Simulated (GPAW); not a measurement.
## Near-edge structure at the Fe K edge of Fe (Im-3m)

Aim: the near-edge shape at the Fe K edge of Fe (Im-3m), and what the core hole does to it.

Program: GPAW 26.7.0. Level of theory: X-ray absorption from dipole matrix elements to empty bands, plane-wave PAW PBE. Results are calculated unless marked as measured.

The database entry behind the starting cell differs from later determinations by our own check (an axis about 0.7 % long against later determinations), so it need not match the best structure at ambient conditions.

## (1) Set-up

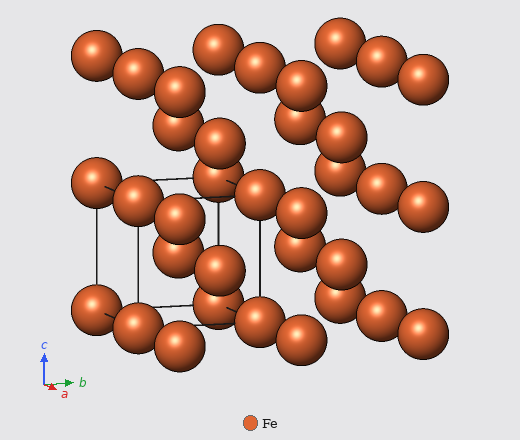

Start, viewed slightly off an axis; iron orange. 2×2×2 cells are drawn. This picture shows the conventional cell, with its axes. Some periodic images of atoms are drawn too.

## (2) The field without a hole

The ground state comes first: it tells whether the system has a gap, which decides how the excited electron is treated.

Input file scf.py:

```python
import numpy as np
from ase import Atoms
from ase.parallel import parprint, paropen
from gpaw import GPAW, PW, FermiDirac, Mixer, MixerDif, setup_paths
from gpaw.test import gen
setup_paths.insert(0, '.')
gen('Fe', name='nch1s', xcname='PBE', corehole=(1, 0, 0), write_xml=True)
from gpaw.mpi import world
world.barrier()

atoms = Atoms('Fe',
    cell=[[-1.443, 1.443, 1.443],
     [1.443, -1.443, 1.443],
     [1.443, 1.443, -1.443]],
    scaled_positions=[[0, 0, 0]],
    magmoms=[4.0],
    pbc=True)
atoms.calc = calc = GPAW(legacy_gpaw=True, mode=PW(430, force_complex_dtype=True), xc='PBE', setups={0: 'nch1s'},
    kpts={'size': (12, 12, 12), 'gamma': True}, occupations=FermiDirac(0.05),
    charge=0, mixer=MixerDif(0.05, 8, 50), maxiter=150,
    convergence={'density': 0.0001, 'eigenstates': 1e-6}, txt='scf.txt')
energy = atoms.get_potential_energy() + calc.get_reference_energy()
ef = calc.get_fermi_level()
out = dict(energy=energy, fermi=ef, forces=atoms.get_forces().tolist(), magmoms=atoms.get_magnetic_moments().tolist())
parprint(f'all-electron energy {energy:.4f} eV, Fermi level {ef:.4f} eV')
ev = np.array([[calc.get_eigenvalues(k, s) for k in range(len(calc.get_ibz_k_points()))] for s in range(calc.get_number_of_spins())])
out['homo'], out['lumo'], out['counts'] = ev[ev < ef].max(), ev[ev > ef].min(), sorted(set((ev < ef).sum((0, 2)).tolist()))
out['filled'] = (ev[:, 0] < ef).sum(1).tolist()
import json
with paropen('out.json', 'w') as f:
    json.dump(out, f)
```

Command:

```sh
$ OMP_NUM_THREADS=1 mpirun -n 4 gpaw python scf.py
```

Numbers of over 12 decimals in the logs are rounded to 6 here.

The log of the run:

```text
Input parameters:
  convergence: {density: 0.0001,
                eigenstates: 1e-06}
  kpts: {gamma: True,
         size: (12, 12, 12)}
  maxiter: 150
  mixer: {backend: pulay,
          beta: 0.05,
          method: difference,
          nmaxold: 8,
          weight: 50}
  mode: {ecut: 430.0,
         force_complex_dtype: True,
         name: pw}
  occupations: {fixmagmom: False,
                name: fermi-dirac,
                width: 0.05}
  setups: {0: nch1s}
  xc: PBE

Initialize ...

[... PAW data sets ...]

Reference energy: -34619.455178  # eV

Spin-polarized calculation.
Initial magnetic moment: 4.000000

[... convergence settings ...]
Symmetries present (total): 48
  [... symmetry matrices ...]

1728 k-points: 12 x 12 x 12 Monkhorst-Pack grid + [1/24,1/24,1/24]
72 k-points in the irreducible part of the Brillouin zone
       k-points in crystal coordinates                weights
   0:    -0.00000000   -0.00000000   -0.00000000          1/1728
   1:     0.08333333   -0.00000000   -0.00000000         12/1728
   2:     0.08333333    0.08333333   -0.08333333          6/1728
   3:     0.16666667   -0.00000000   -0.08333333         24/1728
   4:     0.16666667   -0.00000000   -0.00000000         12/1728
   5:     0.16666667    0.08333333   -0.08333333         24/1728
   6:     0.16666667    0.16666667   -0.16666667          6/1728
   7:     0.25000000   -0.08333333   -0.08333333          8/1728
   8:     0.25000000   -0.00000000   -0.08333333         48/1728
   9:     0.25000000   -0.00000000   -0.00000000         12/1728
          ...
  71:     0.50000000    0.50000000    0.50000000          1/1728

Wave functions: Plane wave expansion
  Cutoff energy: 430.000 eV
  Number of coefficients (min, max): 225, 250
  Pulay-stress correction: 0.000000 eV/Ang^3 (de/decut=0.000000)
  Using FFTW library
  Wavefunction extrapolation:
    Improved wavefunction reuse through dual PAW basis

Occupation numbers: Fermi-Dirac:
  width: 0.0500  # eV

Eigensolver
   Davidson(niter=2)

Densities:
  Coarse grid: 12*12*12 grid
  Fine grid: 24*24*24 grid
  Total Charge: 0.000000

Density mixing:
  Method: difference
  Backend: pulay
  Linear mixing parameter: 0.05
  old densities: 8
  Width of damping distribution: 1.1
  Damping of long wavelength oscillations: 50

[... Hamiltonian set-up ...]
Number of atoms: 1
Number of atomic orbitals: 9
Number of bands in calculation: 9
Number of valence electrons: 8
Bands to converge: occupied

... initialized

Initializing position-dependent things.

Density initialized from atomic densities
Creating initial wave functions:
  9 bands from LCAO basis set

       Fe

Atomic positions and initial magnetic moments

Positions:
   0 Fe     0.000000    0.000000    0.000000    ( 0.0000,  0.0000,  4.0000)

Unit cell:
           periodic     x           y           z      points  spacing
  1. axis:    yes   -1.443000    1.443000    1.443000    12     0.1701
  2. axis:    yes    1.443000   -1.443000    1.443000    12     0.1701
  3. axis:    yes    1.443000    1.443000   -1.443000    12     0.1701

  Lengths:   2.499349   2.499349   2.499349
  Angles:  109.471221 109.471221 109.471221

Effective grid spacing dv^(1/3) = 0.1909

iter:   1    -8.573556                   +4.0071
iter:   2    -8.836980   -1.34  -1.50    +3.1620
iter:   3    -8.913642   -2.07  -1.51    +2.4227
iter:   4    -8.926481   -2.57  -1.83    +2.3684
iter:   5    -9.018617   -2.39  -1.57    +2.2184
iter:   6    -8.950782   -1.82  -1.38    +2.2632
iter:   7    -8.952175   -3.18  -2.24    +2.3051
iter:   8    -8.952316c  -3.95  -2.22    +2.3233
iter:   9    -8.965699   -3.45  -2.21    +2.3202
iter:  10    -8.949521   -3.08  -1.92    +2.3160
iter:  11    -8.949523   -4.90  -2.99    +2.3143
iter:  12    -8.949618c  -5.28  -3.14    +2.3112
iter:  13    -8.949719c  -5.88  -2.94    +2.2991
iter:  14    -8.949824c  -5.33  -3.10    +2.2804
iter:  15    -8.949834c  -6.66c -3.22    +2.2806
iter:  16    -8.949929c  -4.97  -3.24    +2.2794
iter:  17    -8.949858c  -6.22c -3.02    +2.2793
iter:  18    -8.949877c  -6.75c -3.15    +2.2778
iter:  19    -8.949973c  -6.16c -3.16    +2.2733
iter:  20    -8.950066c  -5.85  -3.02    +2.2693
iter:  21    -8.950061c  -6.89c -3.22    +2.2715
iter:  22    -8.949748c  -7.07c -3.30    +2.2742
iter:  23    -8.947596c  -5.60  -3.37    +2.2735
iter:  24    -8.951540c  -6.90c -3.91    +2.2740
iter:  25    -8.951821   -8.07c -4.66c   +2.2747
iter:  26    -8.931981   -6.67c -4.59c   +2.2758
iter:  27    -8.928948   -7.16c -4.61c   +2.2767
iter:  28    -8.936794   -8.27c -4.43c   +2.2763
iter:  29    -8.948098   -6.91c -4.56c   +2.2762
iter:  30    -8.954003   -7.04c -4.96c   +2.2769
iter:  31    -8.951933   -8.04c -5.13c   +2.2761
iter:  32    -8.948940   -8.56c -5.58c   +2.2761
iter:  33    -8.950176c -10.33c -5.24c   +2.2761

Converged after 33 iterations.

Dipole moment: (-0.000000, -0.000000, 0.000000) |e|*Ang

Total magnetic moment: (0.000000, 0.000000, 2.276093)
Local magnetic moments:
   0 Fe ( 0.000000,  0.000000,  2.324541)

Energy contributions relative to reference atoms: (reference = -34619.455178)

Kinetic:         +5.027198
Potential:       -4.330080
External:        +0.000000
XC:              -9.844122
Entropy (-ST):   -0.007889
Local:           +0.200773
SIC:             +0.000000
--------------------------
Free energy:     -8.954121
Extrapolated:    -8.950176

Spin contamination: 0.072100 electrons
Showing only first 2 kpts
                      Up                     Down
 Kpt  Band  Eigenvalues  Occupancy  Eigenvalues  Occupancy
  0     2      7.12731    1.00000      9.15002    0.97005
  0     3      7.12735    1.00000      9.15003    0.97004
  0     4      8.24539    1.00000     11.07031    0.00000
  0     5      8.24539    1.00000     11.07031    0.00000

  1     2      7.11632    1.00000      9.12765    0.98064
  1     3      7.26495    1.00000      9.30251    0.60538
  1     4      8.17648    1.00000     10.97590    0.00000
  1     5      8.24932    1.00000     11.07559    0.00000

Fermi level: 9.32391

No gap
No difference between direct/indirect transitions

Forces in eV/Ang:
  0 Fe    0.00000    0.00000   -0.00000
Scalar-relativistic atomic PBE calculation for Fe (Iron, Z=26)
Core hole in 1s state (1s occupation: 2.0)
600 radial gridpoints.
|------------------------------------------------|
|------------------------------------------------|
[... the atom generator's iteration count ...]

Energy contributions:
-------------------------
Kinetic:    +1287.154936
XC:           -55.539423
Potential:  -2503.857035
-------------------------
Total:      -1272.241522

state      eigenvalue         ekin         rmax
-----------------------------------------------
1s^2.0 :  -257.112404   334.221751        0.038
2s^2.0 :   -30.117133    61.037603        0.222
2p^6.0 :   -25.668516    59.431725        0.180
3s^2.0 :    -3.454163    13.203843        0.701
3p^6.0 :    -2.206685    11.495825        0.713
3d^6.0 :    -0.275800     7.062890        0.712
4s^2.0 :    -0.194442     1.142952        2.411
4p^0.0 :    -0.048726     0.503285        3.322
-----------------------------------------------
(units: Bohr and Hartree)

Generating PAW setup
Kinetic energy of the core from tauc = 1251.891219
Cutoffs:
rc(s)=2.200
rc(p)=2.000
rc(d)=2.000
rc(vbar)=1.800
rc(comp)=2.000
rc(nct)=2.200

Kinetic energy of the core states: 1242.491691
Charge: 0.0
Core electrons: 18.0
Valence electrons: 8.0
Pseudo-core charge: 0.879533
Shape function alpha=2.500
Pseudo-electron charge 4.966873
state    eigenvalue         norm
--------------------------------
4s(2) :    -0.194442     1.026987
*s    :     0.805558
4p(0) :    -0.048726     0.992034
*p    :     0.951274
3d(6) :    -0.275800     0.338894
*d    :     0.724200
--------------------------------

Diagonalizing with gridspacing h=0.050

state   all-electron     PAW
-------------------------------
4s:      -0.194442    -0.194526
4p:      -0.048726    -0.048735
3d:      -0.275800    -0.276264
*f:                    0.069165
-------------------------------
all-electron energy -34628.4054 eV, Fermi level 9.3239 eV
```

It took 8 s on 4 MPI ranks of Intel Xeon Platinum 8488C (Sapphire Rapids), shared host; peak memory 0.17 GiB.

The mesh shows no gap, so the system is treated as a metal and the core electron is put at the Fermi level (neutral cell).

Site moments (μB): 2.33.

## (3) Spectrum without a core hole, Fe atom 1

Without a hole the spectrum is the empty density of states of the right symmetry on the absorber, weighted by matrix elements. It needs only the small cell and serves as the baseline. The data set with a hole of occupation 0 only carries the core orbital.

The absorber has 8 Fe at 2.50 Å and 6 Fe at 2.89 Å (cube and octahedron, as in bcc, site symmetry m-3m).

Input file xas.py:

```python
import numpy as np
from ase import Atoms
from ase.parallel import parprint, paropen
from gpaw import GPAW, PW, FermiDirac, Mixer, MixerDif, setup_paths
from gpaw.test import gen
setup_paths.insert(0, '.')
gen('Fe', name='nch1s', xcname='PBE', corehole=(1, 0, 0), write_xml=True)
from gpaw.mpi import world
world.barrier()

atoms = Atoms('Fe',
    cell=[[-1.443, 1.443, 1.443],
     [1.443, -1.443, 1.443],
     [1.443, 1.443, -1.443]],
    scaled_positions=[[0, 0, 0]],
    magmoms=[4.0],
    pbc=True)
atoms.calc = calc = GPAW(legacy_gpaw=True, mode=PW(430, force_complex_dtype=True), xc='PBE', setups={0: 'nch1s'},
    kpts={'size': (16, 16, 16), 'gamma': True}, occupations=FermiDirac(0.1),
    charge=0, mixer=MixerDif(0.05, 8, 50), maxiter=150,
    convergence={'density': 0.0001, 'eigenstates': 1e-6}, txt='scf.txt')
energy = atoms.get_potential_energy() + calc.get_reference_energy()
ef = calc.get_fermi_level()
out = dict(energy=energy, fermi=ef, forces=atoms.get_forces().tolist(), magmoms=atoms.get_magnetic_moments().tolist())
parprint(f'all-electron energy {energy:.4f} eV, Fermi level {ef:.4f} eV')
ev = np.array([[calc.get_eigenvalues(k, s) for k in range(len(calc.get_ibz_k_points()))] for s in range(calc.get_number_of_spins())])
out['homo'], out['lumo'], out['counts'] = ev[ev < ef].max(), ev[ev > ef].min(), sorted(set((ev < ef).sum((0, 2)).tolist()))
out['filled'] = (ev[:, 0] < ef).sum(1).tolist()

from ase.units import Ha
from gpaw.xas import dipole_matrix_elements
nb = int(calc.get_number_of_electrons() / 2) + 16
top = nb
nscf = calc.fixed_density(kpts={'size': (8, 8, 8), 'gamma': True},
    convergence={'eigenstates': 1.0}, txt='nscf.txt')
nscf.diagonalize_full_hamiltonian(nbands=nb)
cell = atoms.cell.array
ops = [cell.T @ U.T @ np.linalg.inv(cell.T) for U in nscf.wfs.kd.symmetry.op_scc]
E = np.arange(-25, 34, 0.1)
fwhm = np.interp(E, [4, 25], [1.25, 3.5])
Y, X, zero, highest = 0, 0, 1e9, 1e9
for spin in range(nscf.get_number_of_spins()):
    wfs = nscf.wfs
    mine = wfs.bd.get_slice()  # this rank's bands
    A = dipole_matrix_elements(wfs.setups[0])
    eps = np.zeros((wfs.kd.nibzkpts, nb))
    d = np.zeros((3, A.shape[1], wfs.kd.nibzkpts, nb), complex)
    for kpt in wfs.kpt_u:
        if kpt.s == spin and 0 in kpt.P_ani:
            eps[kpt.k, mine] = kpt.eps_n * Ha
            d[:, :, kpt.k, mine] = (kpt.weight * wfs.nspins / 2) ** 0.5 * np.inner(A, kpt.P_ani[0])
    world.sum(eps)
    world.sum(d)
    T = np.einsum('amkn,bmkn->abkn', d, d.conj()).real
    T = sum(np.einsum('ai,ijkn,bj->abkn', R, T, R) for R in ops) / len(ops)
    empty = eps > ef
    zero, highest = min(zero, eps[empty].min()), min(highest, eps[:, top - 1].min())
    lines = [(eps, T, empty)] if spin == 0 else lines + [(eps, T, empty)]
for eps, T, empty in lines:
    f = np.einsum('aakn->akn', T).reshape(3, -1)
    x = eps.ravel() - zero
    w = np.interp(x, E, fwhm) / 2.35482
    g = np.exp(-0.5 * ((E[:, None] - x) / w) ** 2) / (w * (2 * np.pi) ** 0.5)
    Y = Y + (f * empty.ravel()) @ g.T
    X = X + (f * ~empty.ravel()) @ g.T
out.update(E=E.round(2).tolist(), xas=Y.tolist(), xes=X.tolist(), zero=zero, valid=highest - zero, nk=len(eps), nb=nb)
for i in range(0, len(E), 10):
    parprint(f'{E[i]:7.2f}', *(f'{v:10.3e}' for v in Y[:, i]))
import json
with paropen('out.json', 'w') as f:
    json.dump(out, f)
```

Command:

```sh
$ OMP_NUM_THREADS=1 mpirun -n 4 gpaw python xas.py
```

The log of the run:

```text
Input parameters:
  convergence: {density: 0.0001,
                eigenstates: 1e-06}
  kpts: {gamma: True,
         size: (16, 16, 16)}
  maxiter: 150
  mixer: {backend: pulay,
          beta: 0.05,
          method: difference,
          nmaxold: 8,
          weight: 50}
  mode: {ecut: 430.0,
         force_complex_dtype: True,
         name: pw}
  occupations: {fixmagmom: False,
                name: fermi-dirac,
[...]
4s:      -0.194442    -0.194526
4p:      -0.048726    -0.048735
3d:      -0.275800    -0.276264
*f:                    0.069165
-------------------------------
all-electron energy -34628.4013 eV, Fermi level 9.3286 eV
 -25.00 3.958e-255 3.958e-255 3.958e-255
 -24.00 2.443e-245 2.443e-245 2.443e-245
 -23.00 9.772e-236 9.772e-236 9.772e-236
 -22.00 2.530e-226 2.530e-226 2.530e-226
[...]
32.00  4.948e-07  4.948e-07  4.948e-07
  33.00  5.108e-07  5.108e-07  5.108e-07
[key lines of the parts left out:]
Converged after 20 iterations.
Dipole moment: (0.000000, -0.000000, -0.000000) |e|*Ang
Free energy:     -8.963045
Fermi level: 9.32864
```

Wall time 9.2 s (4 MPI ranks); peak memory 0.18 GiB.

The Fe K spectrum, Fe atom 1, no core hole (energy from the lowest empty level; intensity scaled to a mean of 1 over the first 20 eV):

```tsv
E (eV)	intensity
-2.0	0.00
-0.5	0.06
1.0	0.29
2.5	0.48
4.0	0.55
5.5	0.54
7.0	0.42
8.5	0.84
10.0	1.19
11.5	1.19
13.0	1.30
14.5	1.40
16.0	1.27
17.5	1.51
19.0	1.94
20.5	1.68
22.0	1.25
23.5	1.55
25.0	2.58
26.5	3.59
28.0	3.31
```

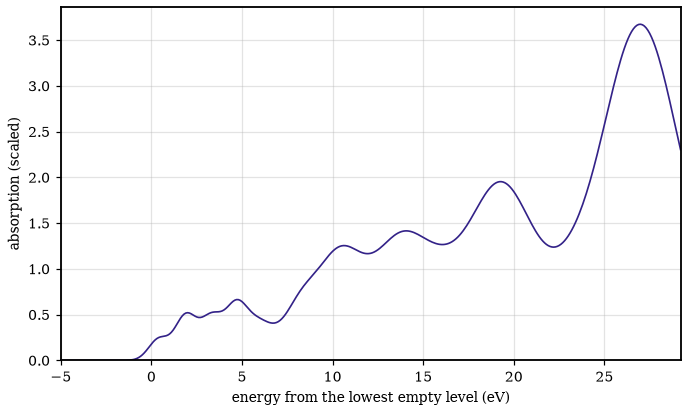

The Fe K edge, Fe atom 1, no core hole: main maxima at 14.1, 19.3 and 27.0 eV.

Main maxima below 28 eV (height): 4.7 eV (0.67), 10.6 eV (1.26), 14.1 eV (1.42), 19.3 eV (1.95) and 27.0 eV (3.67). A K edge sees empty p states. The weak features of the first eV are p character mixed into the empty d bands; the main 4p edge lies above them.

The same matrix elements for filled bands give the Fe K emission of Fe atom 1 (ground-state approximation; energy from the lowest empty level, largest value 1):

```tsv
E (eV)	emission
-24.0	0.00
-22.5	0.00
-21.0	0.00
-19.5	0.00
-18.0	0.00
-16.5	0.00
-15.0	0.00
-13.5	0.00
-12.0	0.00
-10.5	0.00
-9.0	0.00
-7.5	0.03
-6.0	0.15
-4.5	0.46
-3.0	0.81
-1.5	0.96
0.0	0.40
1.5	0.00
3.0	0.00
```

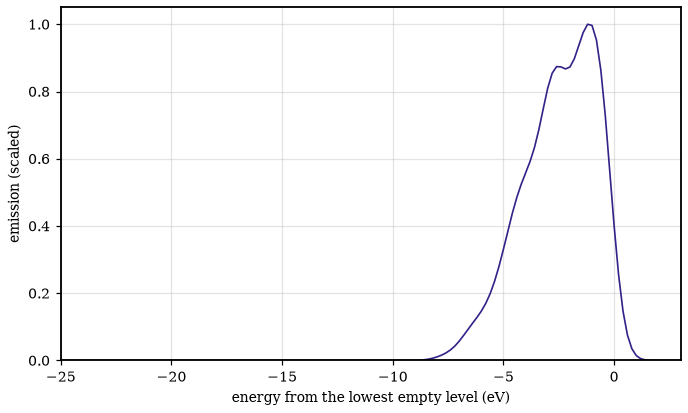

X-ray emission from the filled bands.

Emission maxima: -1.2 eV (1.00).

## (4) Supercell without a hole, the energy reference

The photon energy needs a difference of total energies, so the cell and mesh of the coming hole run are first run without a hole.

scf.py: that of step 2 with these lines changed.

```diff
@@ -10,11 +10,25 @@
 
-atoms = Atoms('Fe',
-    cell=[[-1.443, 1.443, 1.443],
-     [1.443, -1.443, 1.443],
-     [1.443, 1.443, -1.443]],
-    scaled_positions=[[0, 0, 0]],
-    magmoms=[4.0],
+atoms = Atoms('Fe15',
+    cell=[[4.329, -1.443, -4.329],
+     [4.329, 4.329, -1.443],
+     [4.329, -4.329, 1.443]],
+    scaled_positions=[[0, 0, 0],
+     [0, 0.33333333, 0.33333333],
+     [0.4, 0.2, 0.4],
+     [0.2, 0.6, 0.2],
+     [0.8, 0.06666667, 0.46666667],
+     [0.6, 0.46666667, 0.26666667],
+     [0.2, 0.26666667, 0.86666667],
+     [0.4, 0.86666667, 0.06666667],
+     [0, 0.66666667, 0.66666667],
+     [0.6, 0.13333333, 0.93333333],
+     [0.8, 0.73333333, 0.13333333],
+     [0.4, 0.53333333, 0.73333333],
+     [0.2, 0.93333333, 0.53333333],
+     [0.8, 0.4, 0.8],
+     [0.6, 0.8, 0.6]],
+    magmoms=[4.0, 4.0, 4.0, 4.0, 4.0, 4.0, 4.0, 4.0, 4.0, 4.0, 4.0, 4.0, 4.0, 4.0, 4.0],
     pbc=True)
 atoms.calc = calc = GPAW(legacy_gpaw=True, mode=PW(430, force_complex_dtype=True), xc='PBE', setups={0: 'nch1s'},
-    kpts={'size': (12, 12, 12), 'gamma': True}, occupations=FermiDirac(0.05),
+    kpts={'size': (4, 4, 4), 'gamma': True}, occupations=FermiDirac(0.1),
     charge=0, mixer=MixerDif(0.05, 8, 50), maxiter=150,
```

Command:

```sh
$ OMP_NUM_THREADS=1 mpirun -n 4 gpaw python scf.py
```

The log of the run:

```text
Input parameters:
  convergence: {density: 0.0001,
                eigenstates: 1e-06}
  kpts: {gamma: True,
         size: (4, 4, 4)}
  maxiter: 150
  mixer: {backend: pulay,
          beta: 0.05,
          method: difference,
          nmaxold: 8,
          weight: 50}
  mode: {ecut: 430.0,
         force_complex_dtype: True,
         name: pw}
  occupations: {fixmagmom: False,
                name: fermi-dirac,
[...]
*s    :     0.805558
4p(0) :    -0.048726     0.992034
*p    :     0.951274
3d(6) :    -0.275800     0.338894
*d    :     0.724200
--------------------------------

Diagonalizing with gridspacing h=0.050

state   all-electron     PAW
-------------------------------
4s:      -0.194442    -0.194526
4p:      -0.048726    -0.048735
3d:      -0.275800    -0.276264
*f:                    0.069165
-------------------------------
all-electron energy -519426.0414 eV, Fermi level 9.3209 eV
[key lines of the parts left out:]
Converged after 23 iterations.
Dipole moment: (0.000000, -0.000000, 0.000000) |e|*Ang
Free energy:   -134.467527
Fermi level: 9.32092
```

Wall time 2 min (4 MPI ranks); peak memory 0.61 GiB.

Reference energy: -519426.041 eV with the cores included.

[end of part 1 of 3]

[Banner, clock and machine lines of the logs are left out without a mark of their own.]

[Logs are printed without paths, hosts, clocks, repeated set-up lines and the standing remarks that a program may print on its own settings, such as how far it seeks lower states.]

[Hosts, paths, dates, database ids (printed as entryN), source tags and the programs' standing remarks are cut or masked in the printed files.]

[Lists of maxima count a maximum above −3 eV only where it reaches 4 % of the highest in the window and stands out from its surroundings by 2 % of it (1.5 % where it reaches 55 %); shoulders and weaker maxima are passed over, and of the rest the first, up to two pre-edge ones and the few strongest are named.]
